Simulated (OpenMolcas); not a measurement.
# Run report: Ti²⁺, multiconfigurational calculation

Ti²⁺, among 4 point charges of −1.25 e at 2.11 Å, square (D4h), whose field is part of the energies. Computed at this level: state-averaged CASSCF, active space 2 electrons in the shell 3d, basis ANO-RCC-VDZP, DKH2 scalar Hamiltonian, spin-orbit coupling by RASSI with atomic mean-field integrals (OpenMolcas).

### Input
```
&GATEWAY
Coord
1

Ti 0.0 0.0 0.0
Basis=ANO-RCC-VDZP
Group=XYZ
NoMove
AngMom=0.0 0.0 0.0
AMFI
XField
2 Angstrom 0
2.110000 0.000000 0.000000 -1.250000
0.000000 2.110000 0.000000 -1.250000
&SEWARD
&RASSCF
FileOrb=start.orb
Symmetry=1
Spin=3
nActEl=2 0 0
Inactive=3 6
Ras2=5 0
CIRoot=10 10 1
SDav=10
CIMx=300
Iter=120 100
PrWF=0.3
OrbListing=Nothing
MaxOrb=0
>>> COPY $Project.JobIph JOB001
&RASSCF
FileOrb=start.orb
Symmetry=1
Spin=1
nActEl=2 0 0
Inactive=3 6
Ras2=5 0
CIRoot=15 15 1
SDav=15
CIMx=300
Iter=120 100
PrWF=0.3
OrbListing=Nothing
MaxOrb=0
>>> COPY $Project.JobIph JOB002
&RASSI
NrOfJobIphs=2 10 15
1 2 3 4 5 6 7 8 9 10
1 2 3 4 5 6 7 8 9 10 11 12 13 14 15
IphNames
JOB001
JOB002
EJob
SpinOrbit
DIPRint=1.0
SOCoupling=1000.0
Subsets=2
Property=9
'ANGMOM' 1 'ANGMOM' 2 'ANGMOM' 3 'MLTPL  1' 1 'MLTPL  1' 2 'MLTPL  1' 3
'AMFI' 1 'AMFI' 2 'AMFI' 3
SOProperty=3
'ANGMOM' 1 'ANGMOM' 2 'ANGMOM' 3
```

The file start.orb holds starting orbitals from an earlier step. A driver script formed the levels outside the program, from RASSI's spin-orbit matrix and the active-space energies, averaged over the components of each term or state.

Hardware: 1 thread of Arm Neoverse V1, 24 GiB of memory available, shared host.

Run as:
```bash
OMP_NUM_THREADS=1 MOLCAS_MEM=1689 MOLCAS_PROJECT=a pymolcas a.inp > a.log  # once for each step of the input, in one work folder
```

### Output (extracts)
```
--- SEWARD ---
Basis set label: TI.ANO-RCC...5S4P2D1F.

      Electronic valence basis set:
      ------------------
      Associated Effective Charge  22.000000 au
      Associated Actual Charge     22.000000 au
      Nuclear Model: Point charge

      Shell  nPrim  nBasis  Cartesian Spherical Contaminant
         s      21       5        X
         p      15       4        X
         d      10       2                 X
         f       6       1                 X
                  Relativistic Douglas-Kroll-Hess integrals:
                    - DKH order of Hamiltonian: 2
                    - DKH order of Properties : 0
                  Atomic mean-field integrals
--- RASSCF ---
Wave function specifications:
      -----------------------------

      Number of closed shell electrons          18
      Number of electrons in active shells       2
      Max number of holes in RAS1 space          0
      Max nr of electrons in RAS3 space          0
      Number of inactive orbitals                9
      Number of active orbitals                  5
      Number of secondary orbitals              20
      Spin quantum number                      1.0
      State symmetry                             1
Orbital specifications:
      -----------------------

      Symmetry species                           1   2
                                                ag  au
      Frozen orbitals                            0   0
      Inactive orbitals                          3   6
      Active orbitals                            5   0
      RAS1 orbitals                              0   0
      RAS2 orbitals                              5   0
      RAS3 orbitals                              0   0
      Secondary orbitals                         7  13
      Deleted orbitals                           0   0
      Number of basis functions                 15  19
      Number of CSFs                            10
      Number of root(s) required                10
      Iter CI   SX   CI       RASSCF       Energy    max ROT     max BLB   max BLB  Level Ln srch  Step   QN
          iter iter root      energy       change     param      element    value   shift minimum  type update
 Nr of preliminary CI iterations:   1
        1   1    6    0  -854.53574909    0.00E+00   1.15E-01*   4  10 2 -6.39E-02*  0.53   0.00    SX    NO
        2   1    6    0  -854.55639097   -2.06E-02* -8.37E-02    6  12 2  3.88E-02*  0.55   0.00    SX    NO
        3   1    6    0  -854.56035934   -3.97E-03*  5.52E-02    6   9 1 -1.16E-02*  0.54   0.00    SX    NO
        4   1    6    0  -854.56179112   -1.43E-03* -3.76E-02    6   9 1 -7.90E-03*  0.53   0.00    SX    NO
        5   1    6    0  -854.56241948   -6.28E-04* -5.03E-02    6   9 1 -5.43E-03*  0.52   2.50    LS   YES
        6   1    6    0  -854.56289031   -4.71E-04* -2.84E-02    6  12 2 -3.48E-03*  0.51   1.60    LS   YES
        7   1    6    0  -854.56296746   -7.71E-05* -5.77E-03    6  12 2 -5.32E-03*  0.50   1.07    QN   YES
        8   1    5    0  -854.56300851   -4.11E-05* -3.99E-03    6  12 2 -1.63E-03*  0.50   1.70    LS   YES
        9   1    5    0  -854.56301688   -8.37E-06*  8.27E-04    5  11 2  9.90E-04*  0.50   1.01    QN   YES
       10   1    5    0  -854.56301809   -1.20E-06*  2.11E-04    6   9 2  1.65E-04*  0.50   0.99    QN   YES
       11   1    4    0  -854.56301813   -4.59E-08*  9.32E-05    6   9 2  4.19E-05   0.50   1.41    QN   YES
       12   1    3    0  -854.56301814   -5.38E-09  -3.97E-06    3   9 1 -3.84E-06   0.50   1.02    QN   YES
      Convergence after 12 iterations
       13   1    3    0  -854.56301814   -3.07E-11  -3.97E-06    6   9 2 -1.07E-06   0.50   1.02    QN   YES
      Natural orbitals and occupation numbers for root  1
      sym 1:   0.094445   0.094445   0.905555   0.000000   0.905555
      Natural orbitals and occupation numbers for root  2
      sym 1:   0.094445   0.905555   0.905555   0.094445   0.000000
      Natural orbitals and occupation numbers for root  3
      sym 1:  -0.000000   0.968742   0.031258   0.968742   0.031258
::    RASSCF root number  1 Total energy:   -854.60854994
::    RASSCF root number  2 Total energy:   -854.60854994
::    RASSCF root number  3 Total energy:   -854.59936168
::    RASSCF root number  4 Total energy:   -854.59689443
::    RASSCF root number  5 Total energy:   -854.57592940
::    RASSCF root number  6 Total energy:   -854.56521230
::    RASSCF root number  7 Total energy:   -854.56521230
::    RASSCF root number  8 Total energy:   -854.52454145
::    RASSCF root number  9 Total energy:   -854.52454145
::    RASSCF root number 10 Total energy:   -854.46138850
--- RASSCF ---
Wave function specifications:
      -----------------------------

      Number of closed shell electrons          18
      Number of electrons in active shells       2
      Max number of holes in RAS1 space          0
      Max nr of electrons in RAS3 space          0
      Number of inactive orbitals                9
      Number of active orbitals                  5
      Number of secondary orbitals              20
      Spin quantum number                      0.0
      State symmetry                             1
Orbital specifications:
      -----------------------

      Symmetry species                           1   2
                                                ag  au
      Frozen orbitals                            0   0
      Inactive orbitals                          3   6
      Active orbitals                            5   0
      RAS1 orbitals                              0   0
      RAS2 orbitals                              5   0
      RAS3 orbitals                              0   0
      Secondary orbitals                         7  13
      Deleted orbitals                           0   0
      Number of basis functions                 15  19
      Number of CSFs                            15
      Number of root(s) required                15
      Iter CI   SX   CI       RASSCF       Energy    max ROT     max BLB   max BLB  Level Ln srch  Step   QN
          iter iter root      energy       change     param      element    value   shift minimum  type update
 Nr of preliminary CI iterations:   1
        1   1    6    0  -854.50672816    0.00E+00  -1.63E-02    4  11 1 -7.19E-03*  0.49   0.00    SX    NO
        2   1    6    0  -854.50748341   -7.55E-04*  4.24E-03    4  12 2 -8.22E-03*  0.48   0.00    SX    NO
        3   1    5    0  -854.50758249   -9.91E-05* -2.03E-03    4  12 2 -1.84E-03*  0.47   0.00    SX    NO
        4   1    5    0  -854.50759847   -1.60E-05* -8.57E-04    4  12 2 -9.92E-04*  0.47   0.00    SX    NO
        5   1    5    0  -854.50760141   -2.93E-06* -6.91E-04    4  12 2 -3.75E-04*  0.47   1.81    LS   YES
        6   1    5    0  -854.50760214   -7.33E-07* -3.33E-04    6  11 2  1.25E-04*  0.47   1.00    QN   YES
        7   1    4    0  -854.50760225   -1.05E-07* -3.97E-04    6   9 1 -3.51E-05   0.47   2.19    LS   YES
        8   1    4    0  -854.50760229   -4.41E-08*  8.90E-05    5  10 2 -1.28E-04*  0.47   1.00    QN   YES
        9   1    4    0  -854.50760230   -1.34E-08* -7.98E-06    4   9 2 -1.74E-05   0.47   1.01    QN   YES
       10   1    3    0  -854.50760230   -2.85E-10   3.63E-06    4   9 2 -5.31E-06   0.47   1.43    QN   YES
      Convergence after 10 iterations
       11   1    3    0  -854.50760230   -2.81E-11   3.63E-06    6   8 2  1.85E-07   0.47   1.43    QN   YES
      Natural orbitals and occupation numbers for root  1
      sym 1:   0.011605   0.046563   0.046563   0.022484   1.872785
      Natural orbitals and occupation numbers for root  2
      sym 1:   0.004384   0.995616   0.004384   0.000000   0.995616
      Natural orbitals and occupation numbers for root  3
      sym 1:   0.004384   0.004384   0.995616  -0.000000   0.995616
::    RASSCF root number  1 Total energy:   -854.57381076
::    RASSCF root number  2 Total energy:   -854.56346424
::    RASSCF root number  3 Total energy:   -854.56346424
::    RASSCF root number  4 Total energy:   -854.56117708
::    RASSCF root number  5 Total energy:   -854.55200527
::    RASSCF root number  6 Total energy:   -854.53233574
::    RASSCF root number  7 Total energy:   -854.51924423
::    RASSCF root number  8 Total energy:   -854.51796381
::    RASSCF root number  9 Total energy:   -854.51434514
::    RASSCF root number 10 Total energy:   -854.51434514
::    RASSCF root number 11 Total energy:   -854.47969093
::    RASSCF root number 12 Total energy:   -854.47969093
::    RASSCF root number 13 Total energy:   -854.44325053
::    RASSCF root number 14 Total energy:   -854.43626235
::    RASSCF root number 15 Total energy:   -854.36298418
--- RASSI ---
SPIN-FREE ENERGIES:
  (Shifted by EMIN (a.u.) =       -854.6085499370)

 SF State       Relative EMIN(au)   Rel lowest level(eV)    D:o, cm**(-1)      L_eff

     1             0.0000000000        0.0000000000              0.0000         2.5
     2             0.0000000000        0.0000000000              0.0000         2.5
     3             0.0091882530        0.2500251014           2016.5884         2.8
     4             0.0116555116        0.3171626273           2558.0891         2.9
     5             0.0326205364        0.8876500146           7159.3802         2.9
    11             0.0347391789        0.9453012137           7624.3685         3.1
     7             0.0433376369        1.1792771777           9511.5119         2.8
     6             0.0433376369        1.1792771777           9511.5119         2.8
    12             0.0450856951        1.2268442637           9895.1663         3.4
    13             0.0450856951        1.2268442637           9895.1663         3.4
    14             0.0473728598        1.2890811845          10397.1409         1.9
    15             0.0565446658        1.5386587400          12410.1197         2.3
    16             0.0762141943        2.0738938797          16727.0822         3.8
     8             0.0840084829        2.2859872761          18437.7308         1.8
     9             0.0840084829        2.2859872761          18437.7308         1.8
    17             0.0893057041        2.4301320095          19600.3365         2.7
    18             0.0905861231        2.4649739838          19881.3560         3.6
    19             0.0942047980        2.5634431453          20675.5633         2.8
    20             0.0942047985        2.5634431579          20675.5634         2.8
    21             0.1288590104        3.5064323029          28281.2838         3.7
    22             0.1288590104        3.5064323029          28281.2838         3.7
    10             0.1471614381        4.0044667321          32298.2024         1.2
    23             0.1652994100        4.4980260919          36279.0271         3.7
    24             0.1722875831        4.6881839697          37812.7538         4.0
    25             0.2455657607        6.6821847628          53895.4548         1.4
     Dipole printing threshold changed to   1.00000000E+00
Eigenvalues of complex Hamiltonian:
   -----------------------------------
  (Shifted by EMIN (a.u.) =       -854.6085499370)

 SO State       Relative EMIN(au)   Rel lowest level(eV)    D:o, cm**(-1)     J-value

     1            -0.0003508935        0.0000000000              0.0000         2.4
     2            -0.0002723470        0.0021373603             17.2390         2.5
     3            -0.0000516823        0.0081419515             65.6693         2.6
     4            -0.0000516823        0.0081419515             65.6693         2.6
     5             0.0002372971        0.0160054818            129.0929         2.4
     6             0.0002589765        0.0165954077            133.8510         2.5
     7             0.0092129340        0.2602450050           2099.0175         3.0
     8             0.0092129340        0.2602450050           2099.0175         3.0
     9             0.0092441907        0.2610955431           2105.8776         3.2
    10             0.0116440656        0.3263994653           2632.5892         2.4
    11             0.0116440656        0.3263994653           2632.5892         2.4
    12             0.0116717718        0.3271533886           2638.6700         2.6
    13             0.0325929901        0.8964487427           7230.3467         2.5
    14             0.0326251513        0.8973238916           7237.4053         2.4
    15             0.0326251513        0.8973238916           7237.4053         2.4
    16             0.0347521179        0.9552016036           7704.2205         3.1
    17             0.0424414577        1.1644391965           9391.8355         1.5
    18             0.0425538435        1.1674973699           9416.5013         1.4
    19             0.0433420949        1.1889467839           9589.5025         1.7
    20             0.0433420949        1.1889467839           9589.5025         1.7
    21             0.0441025327        1.2096393503           9756.3993         1.4
    22             0.0441031270        1.2096555231           9756.5298         1.4
    23             0.0451045723        1.2369062363           9976.3216         3.2
    24             0.0451045723        1.2369062363           9976.3216         3.2
    25             0.0475267593        1.3028173041          10507.9302         0.9
    26             0.0565565242        1.5485297246          12489.7345         1.4
    27             0.0762118554        2.0833785323          16803.5811         3.3
    28             0.0837487278        2.2884672794          18457.7334         1.7
    29             0.0837850427        2.2894554585          18465.7036         1.7
    30             0.0839562048        2.2941130163          18503.2693         1.9
    31             0.0839562048        2.2941130164          18503.2693         1.9
    32             0.0842290562        2.3015376798          18563.1533         1.7
    33             0.0842493766        2.3020906264          18567.6131         1.7
    34             0.0893396781        2.4406047873          19684.8051         2.6
    35             0.0906116328        2.4752164374          19963.9669         3.1
    36             0.0942575707        2.5744274622          20764.1578         2.4
    37             0.0942575712        2.5744274748          20764.1579         2.4
    38             0.1288619428        3.5160603965          28358.9396         2.7
    39             0.1288619428        3.5160603965          28358.9396         2.7
    40             0.1471532993        4.0137935631          32373.4283         1.7
    41             0.1471685084        4.0142074251          32376.7664         1.5
Weights of the five most important spin-orbit-free states for each spin-orbit state.

 SO State  Total energy (au)           Spin-free states, spin, and weights
 -------------------------------------------------------------------------------------------------------
    1        -0.000351       2 1.0  0.4965    1 1.0  0.4965    3 1.0  0.0065   11 0.0  0.0004   17 0.0  0.0000
    2        -0.000272       1 1.0  0.5000    2 1.0  0.5000    7 1.0  0.0000    6 1.0  0.0000    8 1.0  0.0000
    3        -0.000052       2 1.0  0.8598    1 1.0  0.1354    3 1.0  0.0035    4 1.0  0.0012    5 1.0  0.0001
    4        -0.000052       1 1.0  0.8598    2 1.0  0.1354    3 1.0  0.0035    4 1.0  0.0012    5 1.0  0.0001
    5         0.000237       1 1.0  0.4987    2 1.0  0.4987    4 1.0  0.0024   15 0.0  0.0001    7 1.0  0.0000
    6         0.000259       2 1.0  0.4998    1 1.0  0.4998    5 1.0  0.0002   14 0.0  0.0001   16 0.0  0.0000
    7         0.009213       3 1.0  0.9963    2 1.0  0.0017    1 1.0  0.0017   13 0.0  0.0001   12 0.0  0.0001
    8         0.009213       3 1.0  0.9963    1 1.0  0.0017    2 1.0  0.0017   12 0.0  0.0001   13 0.0  0.0001
    9         0.009244       3 1.0  0.9934    1 1.0  0.0033    2 1.0  0.0033   17 0.0  0.0000   11 0.0  0.0000
   10         0.011644       4 1.0  0.9977    5 1.0  0.0008    2 1.0  0.0006    1 1.0  0.0006   13 0.0  0.0000
   11         0.011644       4 1.0  0.9977    5 1.0  0.0008    1 1.0  0.0006    2 1.0  0.0006   12 0.0  0.0000
   12         0.011672       4 1.0  0.9973    2 1.0  0.0012    1 1.0  0.0012    7 1.0  0.0001    6 1.0  0.0001
```

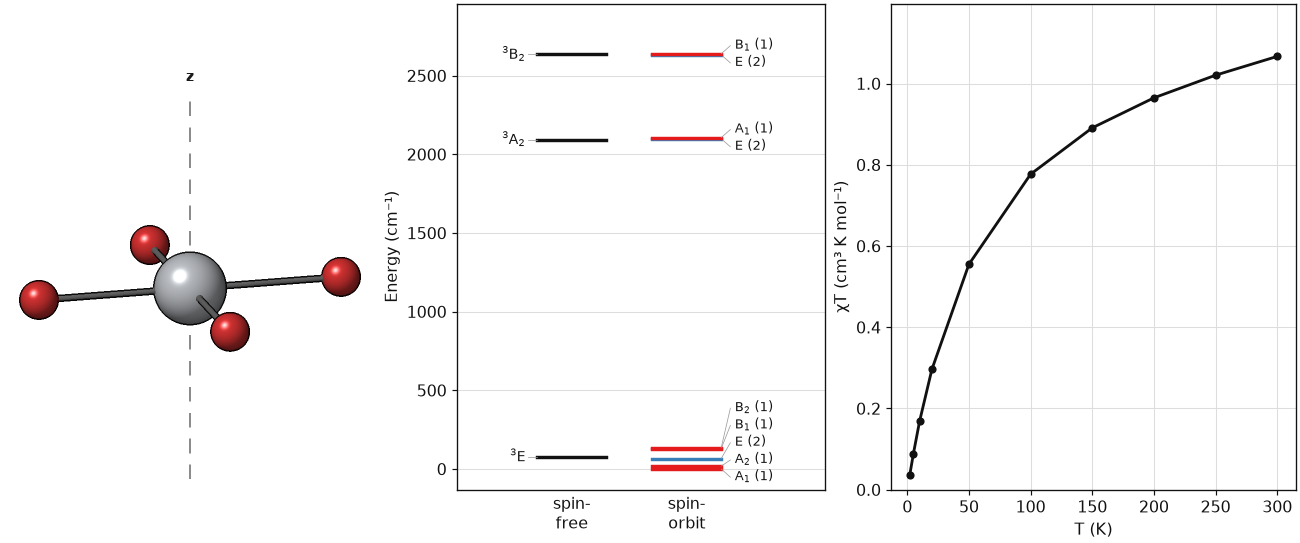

*Ti²⁺ (3d²) among 4 point charges of −1.25 e at 2.11 Å, arranged as: square (D4h), with its levels and susceptibility. Labels give the representation in O, Td, D4 or D3 as the site allows (double group for half-integer spin) where it could be assigned and, in brackets, the degeneracy; spin-free states, where drawn, share the zero of the spin-orbit levels. Powder susceptibility by Van Vleck's formula.*

The ground level is A₁, non-degenerate, 100 % from states of spin multiplicity 3. The next level lies at 17 cm⁻¹ (A₂). The lowest spin-free state is ³E; of the same spin there follow at 2,020 cm⁻¹ (³A₂) and 2,560 cm⁻¹ (³B₂) above it. χT is 0.0357 cm³ K mol⁻¹ at 2 K and 1.07 at 300 K, an effective moment of 2.92 μB.

### Key numbers

| quantity | value |
| --- | --- |
| outcome | converged |
| energy of the lowest spin-free term | −854.60855 hartree |
| energy of the lowest spin-orbit level | −854.60890 hartree |
| largest spread among components of a term | 0.0 cm⁻¹ |
| wall time | 5.7 s |

### Remarks

Without dynamic correlation the splittings between terms come out too large, often by 20 to 50 %. To bear in mind: point charges lack covalency, field too small at true ligand charges.
